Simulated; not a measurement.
# Relaxation around an N interstitial in Li₉S₃N

An N interstitial in Li₉S₃N, a crystal with space group Pm3̄m: charge state −3, in a supercell of 105 atoms. The atoms were relaxed with PBEsol.

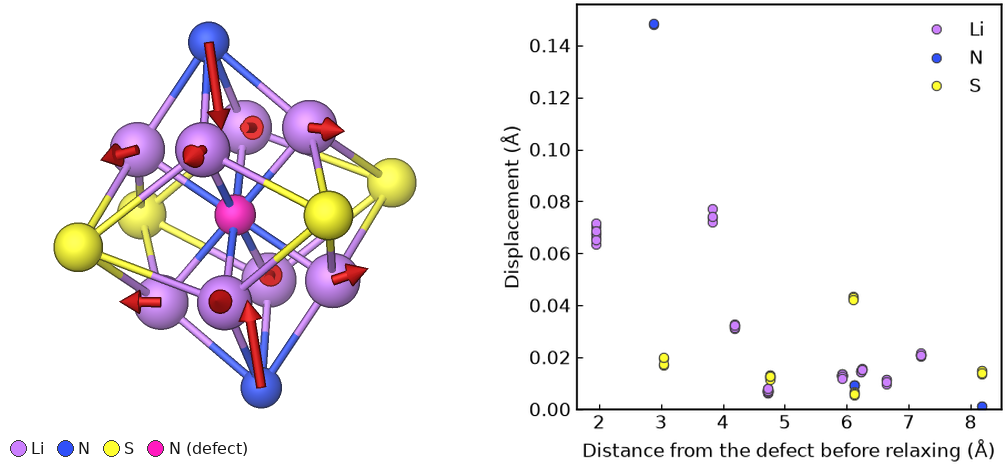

Left: the surroundings of the defect before relaxing, with arrows 10 times as long as the displacements. Right: how far each other atom moves.

The nearest neighbours of the N atom are eight Li. Their distance from it grows from 1.95 to 1.99 Å on average. The largest displacement of another atom is 0.15 Å; beyond 5.5 Å, half the shortest distance between a defect and its periodic image, no atom moves by more than 0.05 Å.

Run time: 97 s on 4 threads of Arm Neoverse V2, shared host (relaxation of atoms, from a saved state, PBEsol, spin-polarised, Li24S8N3, 105 atoms, charge -3, k-mesh 1×1×1, cutoff 420 eV). The earlier runs whose files it reads are not counted.
